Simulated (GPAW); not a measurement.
A computed O K-edge spectrum of one site in a crystal of O and Ta, with its zero at a photon energy of about 529.1 eV (raw 538.0 eV, less 8.9 eV of added terms; uncertain by a few eV). Method: GPAW, PBE, excited-electron core hole (neutral cell) in a small cell, dipole transitions, broadening that rises with energy, without spin-orbit coupling.

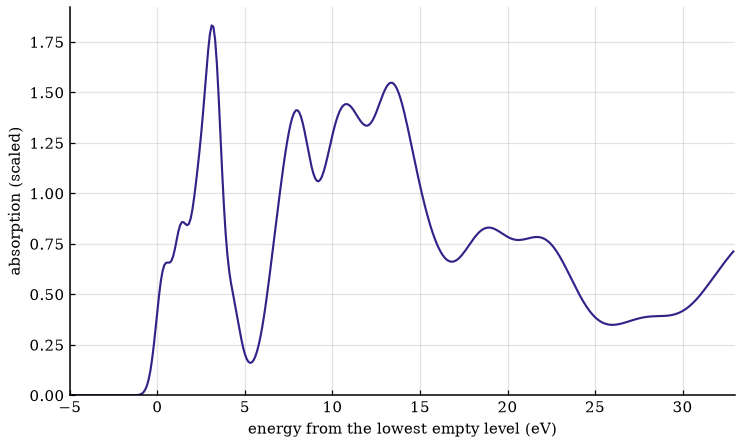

Energy from the lowest empty level; intensity scaled to a mean of 1 over the first 20 eV.

Which coordination does this site have?

A K edge sees empty p states; the first features are O p mixed into the empty d states of the Ta neighbours, and the broad ones above probably into the cations' higher empty bands. It is atom 4 of Ta2O5 (Pmmm), with 2 Ta at 1.84 Å (linear, site symmetry mmm). Its main maxima below 24 eV lie at 3.1 eV (1.83), 8.0 eV (1.41), 10.8 eV (1.44), 13.4 eV (1.55) and 18.9 eV (0.83). A near-edge spectrum doesn't fix the structure by itself; it is matched against candidates. The unit cell's mesh shows no gap over 0.35 eV. That is right for a metallic compound; for a small-gap or correlated insulator it would be the fault of the functional or of the assumed magnetic order, and the hole would be screened too well. The crystal has 4 inequivalent O sites and not all are shown here, while a measurement adds them all. The holes are only 5.4 Å apart, so the shape is probably not converged with cell size; no larger cell was run here. The mesh is coarse (0.26 Å⁻¹ between points), so small maxima may be mesh ripples. The structure is a published determination, not relaxed.

Measured cost of the runs behind these results (GPAW, PBE, Ta2O5, cutoff 500 eV), all on 4 MPI ranks of AMD EPYC 9R14 (Zen 4), shared host:

| run | atoms | k-mesh | spectrum's k-mesh | empty bands | core hole | wall time |
| --- | --- | --- | --- | --- | --- | --- |
| SCF | 7 | 7×6×4 | – | – | – | 20 s |
| core-level spectrum | 14 | 4×4×4 | 5×5×5 | 129 | XCH | 2.1 min |

[Hosts, paths, dates, database ids (printed as entryN), source tags and the programs' standing remarks are cut or masked in the printed files.]

[Lists of maxima count a maximum above −3 eV only where it reaches 4 % of the highest in the window and stands out from its surroundings by 2 % of it (1.5 % where it reaches 55 %); shoulders and weaker maxima are passed over, and of the rest the first, up to two pre-edge ones and the few strongest are named.]
